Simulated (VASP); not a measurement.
**Te2Au with and without spin-orbit coupling**

What does spin-orbit coupling change in Te2Au, and what does it cost? All runs use PBEsol. Left out of this account: 1 further run (fields: a reference on another mesh). The start is a cell from a database of measured crystal structures.

Program: VASP 6.6.1. Level of theory: PBEsol; plane waves and PAW (Te, Au), in the first sound run; inputs show where later runs differ. Results are calculated unless marked as measured.

**1. The starting structure**

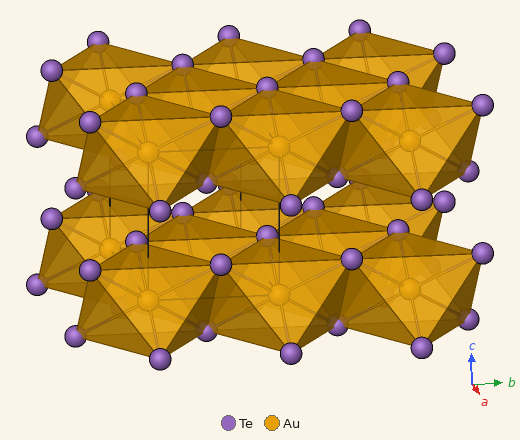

The cell as given, slightly off an axis (tellurium purple, gold orange). 1×2×1 cells are drawn. This picture shows the conventional cell, with its axes. Some periodic images of atoms are drawn too.

**2. Band structure (PBEsol)**

Levels along the symmetry lines show where the bands peak and cross; KPOINTS_OPT computes them in the converged potential. PBEsol restores the gradient expansion of exchange and is tuned for the cells of solids.

Input file INCAR:

```
SYSTEM = Te2Au
PREC = Accurate
ENCUT = 400
EDIFF = 1E-06
NELM = 100
ISMEAR = -1
SIGMA = 0.05
LREAL = .FALSE.
ALGO = Normal
GGA = PS
NBANDS = 24
LASPH = .TRUE.
LORBIT = 11
LWAVE = .FALSE.
LCHARG = .FALSE.
KPAR = 4
```

Input file POSCAR:

```
Te2Au
1.0
    3.5973500000     -2.2073000000      0.0000000000
    3.5973500000      2.2073000000      0.0000000000
   -0.0033627501      0.0000000000      5.0702988849
Te Au
2 1
Direct
    0.6893500000      0.6893500000      0.2883300000
    0.3106500000      0.3106500000      0.7116700000
    0.0000000000      0.0000000000      0.0000000000
```

Input file KPOINTS:

```
Automatic mesh
0
Gamma
7 7 5
0 0 0
```

Input file KPOINTS_OPT:

```
Line mode
16
Line-mode
Reciprocal
  0.00000000   0.00000000   0.00000000 GAMMA
  0.49995845   0.49995845  -0.91170737 Y

  0.49995845   0.49995845  -0.91170737 Y
  0.08612977   0.08612977  -1.32256054 F

  0.08612977   0.08612977  -1.32256054 F
  0.50000000   0.50000000  -0.50000000 L

  0.50000000   0.50000000  -0.50000000 L
  0.65596520   0.34403480  -0.50000000 I

  0.34403480  -0.34403480   0.50000000 I1
  0.00000000   0.00000000   0.50000000 Z

  0.00000000   0.00000000   0.50000000 Z
  0.91378714   0.91378714   0.49914581 H

  0.91378714   0.91378714   0.49914581 H
  0.91387023   0.91387023   0.32256054 F1

  0.08621286  -0.91378714  -0.49914581 H1
  0.50004155  -0.49995845  -0.08829263 Y1

  0.50004155  -0.49995845  -0.08829263 Y1
  0.50000000  -0.50000000   0.00000000 X

  0.50000000  -0.50000000   0.00000000 X
  0.00000000   0.00000000   0.00000000 GAMMA

  0.00000000   0.00000000   0.00000000 GAMMA
  0.50000000   0.00000000  -0.50000000 N

  0.50000000   0.00000000   0.00000000 M
  0.00000000   0.00000000   0.00000000 GAMMA
```

PAW data sets: Te and Au (PBE family, release 64).

The run is started by

```
mpirun -np 4 vasp_std
```

The program printed:

```text
[banner, memory and clock lines left out]
running    4 mpi-ranks, on    1 nodes
 distrk:  each k-point on    1 cores,    4 groups
 distr:  one band on    1 cores,    1 groups

 POSCAR found type information on POSCAR TeAu
 POSCAR found :  2 types and       3 ions
|                                                                             |
|               ----> ADVICE to this user running VASP <----                  |
|                                                                             |
|     You enforced a specific xc type in the INCAR file but a different       |
|     [... a line on the potential file left out ...]
|     I HOPE YOU KNOW WHAT YOU ARE DOING!                                     |
|                                                                             |

 LDA part: xc-table for (Slater+PW92), standard interpolation
 POSCAR, INCAR and KPOINTS ok, starting setup
 FFT: planning ... GRIDC
 FFT: planning ... GRID_SOFT
 FFT: planning ... GRID
 WAVECAR not read
 entering main loop
       N       E                     dE             d eps       ncg     rms          rms(c)
DAV:   1     0.871818384989E+02    0.87182E+02   -0.78449E+03  3568   0.637E+02
DAV:   2    -0.811241603581E+01   -0.95294E+02   -0.90958E+02  4240   0.149E+02
DAV:   3    -0.117740706112E+02   -0.36617E+01   -0.36374E+01  4392   0.277E+01
DAV:   4    -0.118196486238E+02   -0.45578E-01   -0.45574E-01  4040   0.351E+00
DAV:   5    -0.118206844410E+02   -0.10358E-02   -0.10358E-02  4456   0.491E-01    0.130E+01
DAV:   6    -0.112782682078E+02    0.54242E+00   -0.29919E+00  3792   0.137E+01    0.948E+00
DAV:   7    -0.112040898848E+02    0.74178E-01   -0.24620E-01  3624   0.421E+00    0.447E+00
DAV:   8    -0.111958342288E+02    0.82557E-02   -0.30983E-02  4296   0.815E-01    0.925E-01
DAV:   9    -0.111942018947E+02    0.16323E-02   -0.42808E-03  4024   0.529E-01    0.433E-01
DAV:  10    -0.111941096714E+02    0.92223E-04   -0.46758E-04  4184   0.105E-01    0.120E-01
DAV:  11    -0.111940600473E+02    0.49624E-04   -0.11694E-04  4048   0.852E-02    0.329E-02
DAV:  12    -0.111940598242E+02    0.22313E-06   -0.22512E-05  4296   0.261E-02    0.345E-02
DAV:  13    -0.111940598858E+02   -0.61604E-07   -0.60934E-07  2600   0.460E-03
   1 F= -.11194060E+02 E0= -.11187881E+02  d E =-.123578E-01
 Start KPOINTS_OPT (optional k-point list driver)
k-point batch [1-72\192]
       N       E                     dE             ncg
DAV:   1     0.984494386030E+04   -0.24565E+05     3536
DAV:   2     0.322603920003E+04   -0.66189E+04     4296
DAV:   3     0.298593974583E+04   -0.24010E+03     4224
DAV:   4     0.298271950098E+04   -0.32202E+01     4232
DAV:   5     0.298265256619E+04   -0.66935E-01     4320
DAV:   6     0.298265030582E+04   -0.22604E-02     4304
DAV:   7     0.298265022407E+04   -0.81752E-04     4160
DAV:   8     0.298265022106E+04   -0.30143E-05     3184
DAV:   9     0.298265022084E+04   -0.21110E-06     2856
[...]
k-point batch [145-192\192]
       N       E                     dE             ncg
DAV:   1     0.203620974829E+05   -0.89810E+04     2328
DAV:   2     0.158070770078E+05   -0.45550E+04     2824
DAV:   3     0.156308171547E+05   -0.17626E+03     2856
DAV:   4     0.156285369901E+05   -0.22802E+01     2688
DAV:   5     0.156284827280E+05   -0.54262E-01     2936
DAV:   6     0.156284809024E+05   -0.18256E-02     2672
DAV:   7     0.156284808413E+05   -0.61084E-04     2912
DAV:   8     0.156284808392E+05   -0.21446E-05     2040
DAV:   9     0.156284808390E+05   -0.17272E-06     1976
```

The job ended after 94 s (4 MPI ranks of AMD EPYC 7R43, shared host; peak memory 0.99 GiB).

Lines that name or quote the potential files are left out of all logs, and their timing lines are given in words.

OUTCAR, selected parts (step 2):

```text
ion  position               nearest neighbor table
   1  0.689  0.689  0.288-   3 2.67   3 2.98   3 2.98   2 3.20   2 3.20   2 3.47
   2  0.311  0.311  0.712-   3 2.67   3 2.98   3 2.98   1 3.20   1 3.20   1 3.47
   3  0.000  0.000  0.000-   1 2.67   2 2.67   1 2.98   1 2.98   2 2.98   2 2.98

  LATTYP: Found a base centered monoclinic cell.
 ALAT       =     7.1947000000
 B/A-ratio  =     0.6135905597
 C/A-ratio  =     0.7047270908
 COS(beta)  =    -0.0006632251

 Subroutine GETGRP returns: Found  4 space group operations
 (whereof  4 operations were pure point group operations)

The static configuration has the point symmetry C_2h.

 Found     72 irreducible k-points:

   k-points           NKPTS =     72   k-points in BZ     NKDIM =     72   number of bands    NBANDS=     24

   dimension x,y,z NGX =    28 NGY =   28 NGZ =   36
   dimension x,y,z NGXF=    56 NGYF=   56 NGZF=   72

   ENCUT  =  400.0 eV  29.40 Ry    5.42 a.u.   6.88  6.88  8.27*2*pi/ulx,y,z

   NELECT =      23.0000    total number of electrons

 k-points in reciprocal lattice and weights: Automatic mesh
   0.00000000  0.00000000  0.00000000       0.004
   0.14285714 -0.00000000  0.00000000       0.016
   0.28571429  0.00000000  0.00000000       0.016
   0.42857143 -0.00000000  0.00000000       0.016
   0.14285714  0.14285714  0.00000000       0.008
   0.28571429  0.14285714  0.00000000       0.016
   0.42857143  0.14285714  0.00000000       0.016
  -0.42857143  0.14285714  0.00000000       0.016
  -0.28571429  0.14285714  0.00000000       0.016
[...]
-0.14285714 -0.28571429  0.40000000       0.016
  -0.14285714 -0.14285714  0.40000000       0.008

 average (electrostatic) potential at core
       1 -87.6255       2 -87.6255       3 -66.6870

 E-fermi :   7.1891

 k-point     1 :       0.0000    0.0000    0.0000
  band No.  band energies     occupation
    ...
      8       3.6798      2.00000
      9       6.1500      2.00000
     10       6.1897      2.00000
     11       7.1688      1.19942
     12       7.2083      0.81014
     13       7.9963      0.00000
     14       9.8015      0.00000
     15      10.1074      0.00000
     16      11.8750      0.00000
     17      14.1181      0.00000
    ...

 k-point     2 :       0.1429   -0.0000    0.0000
  band No.  band energies     occupation
    ...
      7       2.7787      2.00000
      8       3.5688      2.00000
      9       4.9448      2.00000
     10       5.6680      2.00000
     11       6.2226      2.00000
     12       7.9445      0.00000
     13       8.5907      0.00000
     14      10.3791      0.00000
     15      10.7315      0.00000
     16      11.9326      0.00000
    ...

 k-point     3 :       0.2857    0.0000    0.0000
  band No.  band energies     occupation
    ...
      7       2.8052      2.00000
      8       3.2047      2.00000
      9       4.2439      2.00000
     10       4.7299      2.00000
     11       5.1805      2.00000
     12       7.6914      0.00009
     13       8.5682      0.00000
     14      10.9395      0.00000
     15      11.4894      0.00000
     16      13.2788      0.00000
    ...

  Total       -0.4159779     -2.2938320     -0.9851896      0.0000000      0.0000000     -0.5010794
  in kB       -8.2770053    -45.6419913    -19.6030108      0.0000000      0.0000000     -9.9703288
  external PRESSURE =     -24.5073358 kB  Pullay stress =       0.0000000 kB

  energy-cutoff  :      400.00
  volume of cell :       80.52
      direct lattice vectors                 reciprocal lattice vectors
     3.597350000 -2.207300000  0.000000000     0.138991202 -0.226521089  0.000092182
     3.597350000  2.207300000  0.000000000     0.138991202  0.226521089  0.000092182
    -0.003362750  0.000000000  5.070298885     0.000000000  0.000000000  0.197227032

 POSITION                                       TOTAL-FORCE (eV/Angst)
 -----------------------------------------------------------------------------------
      4.95870      0.00000      1.46192        -0.117860      0.000000      0.057633
      2.23264      0.00000      3.60838         0.117860      0.000000     -0.057633
      0.00000      0.00000      0.00000        -0.000000      0.000000      0.000000
 -----------------------------------------------------------------------------------
    total drift:                               -0.000000      0.000000      0.000000

  FREE ENERGIE OF THE ION-ELECTRON SYSTEM (eV)
  ---------------------------------------------------
  free  energy   TOTEN  =       -11.1940598858 eV

  energy  without entropy=      -11.1817021209  energy(sigma->0) =      -11.18788100

 total charge
# of ion       s       p       d       tot
------------------------------------------
    1        1.420   1.797   0.053   3.270
    2        1.420   1.797   0.053   3.270
    3        0.612   0.372   8.682   9.666
--------------------------------------------------
tot          3.451   3.966   8.789  16.206

[... 3 further parts left out ...]
```

This run has no spin polarisation. Its electron count is odd, so without a moment it is a metal by construction. The k-mesh is coarse for a metal. Spin-orbit coupling is off here; with elements this heavy it splits and shifts levels by tenths of an eV or more. The path was typed for another setting of this lattice: F, F1, H, H1, X, Y and Y1 lie outside the first zone, so these labels don't mark the standard points and true extrema may be missed. The PAW data sets were made with PBE, which is usual practice but a small mismatch for other functionals. At this level the cell is under a tension of 2.5 GPa, so at these settings it is away from equilibrium.

This step gave:

* SCF cycles: 13
* electrons: 23
* bands: 24
* irreducible k-points: 72
* symmetry operations: 4
* free energy (TOTEN): -11.19 eV
* energy at zero smearing: -11.19 eV
* Fermi energy: 7.189 eV
* pressure: -2.451 GPa
* metallic: yes

The electronic bands at the labelled points (eV, zero at the Fermi level; # counts the bands kept):

| point | #6 | #7 | #8 | #9 | #10 | #11 | #12 | #13 |
| --- | --- | --- | --- | --- | --- | --- | --- | --- |
| Γ | -3.51 | -1.04 | -1.00 | -0.02 | 0.02 | 0.81 | 2.61 | 2.92 |
| Y | -3.85 | -3.74 | -3.30 | -2.48 | 0.07 | 1.32 | 2.75 | 3.95 |
| F | -3.23 | -1.99 | -1.55 | -0.42 | 0.23 | 0.66 | 3.19 | 4.12 |
| L | -4.30 | -3.92 | -1.96 | -1.43 | -1.41 | -0.32 | 4.47 | 5.33 |
| I | -4.27 | -4.07 | -3.60 | -3.39 | 1.79 | 2.15 | 4.69 | 5.60 |
| jump to I1 | -4.27 | -4.07 | -3.60 | -3.39 | 1.79 | 2.15 | 4.69 | 5.60 |
| Z | -2.33 | -2.10 | -1.98 | -1.39 | 1.11 | 1.13 | 3.88 | 4.31 |
| H | -2.91 | -1.94 | -1.93 | -0.89 | 0.60 | 0.80 | 3.21 | 4.29 |
| F1 | -3.23 | -1.99 | -1.55 | -0.42 | 0.23 | 0.66 | 3.19 | 4.12 |
| jump to H1 | -2.91 | -1.94 | -1.93 | -0.89 | 0.60 | 0.80 | 3.21 | 4.29 |
| Y1 | -3.85 | -3.74 | -3.30 | -2.48 | 0.07 | 1.32 | 2.75 | 3.95 |
| X | -3.84 | -3.68 | -3.55 | -2.24 | -0.22 | 1.57 | 3.00 | 4.03 |
| Γ | -3.51 | -1.04 | -1.00 | -0.02 | 0.02 | 0.81 | 2.61 | 2.92 |
| N | -4.16 | -4.02 | -1.84 | -0.86 | -0.06 | 0.73 | 3.49 | 4.14 |
| jump to M | -3.62 | -3.45 | -3.18 | -2.40 | -1.23 | 1.72 | 3.78 | 5.04 |
| Γ | -3.51 | -1.04 | -1.00 | -0.02 | 0.02 | 0.81 | 2.61 | 2.92 |

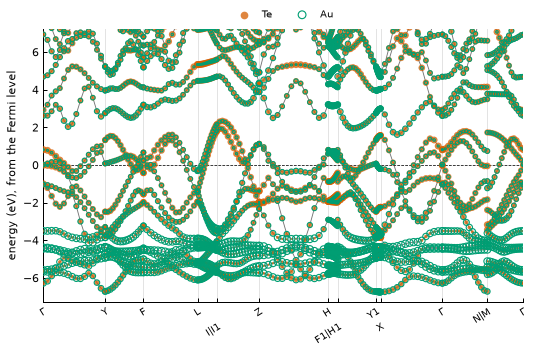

Electronic bands along the path; dots are coloured as in the legend, and their area grows with the weight.

Force by atom:

| atom | x (eV/Å) | y (eV/Å) | z (eV/Å) | size |
| --- | --- | --- | --- | --- |
| Te1 | -0.118 | 0.000 | 0.058 | 0.131 |
| Te2 | 0.118 | 0.000 | -0.058 | 0.131 |
| Au3 | 0.000 | 0.000 | 0.000 | 0.000 |

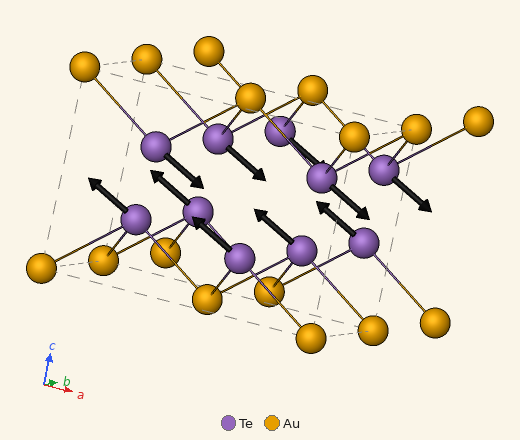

Force as arrows, the longest 0.131 eV/Å. 1×2×1 conventional cells are drawn. Some periodic images of atoms are drawn too.

There is no gap at this level.

(Continued in part 2 of 4.)

[Lines on the potential files, build, host, timing and source positions are cut from VASP's logs without a mark.]

[Logs are printed without paths, hosts, clocks, repeated set-up lines and the standing remarks that a program may print on its own settings, such as how far it seeks lower states.]

[Hosts, paths, dates, database ids (printed as entryN), source tags and the programs' standing remarks are cut or masked in the printed files.]

[A measured line is paired with the nearest computed mode of its activity, which favours agreement.]

[In band tables of VASP the shares of atoms and orbitals are scaled to a sum of 1 inside the atoms' spheres.]
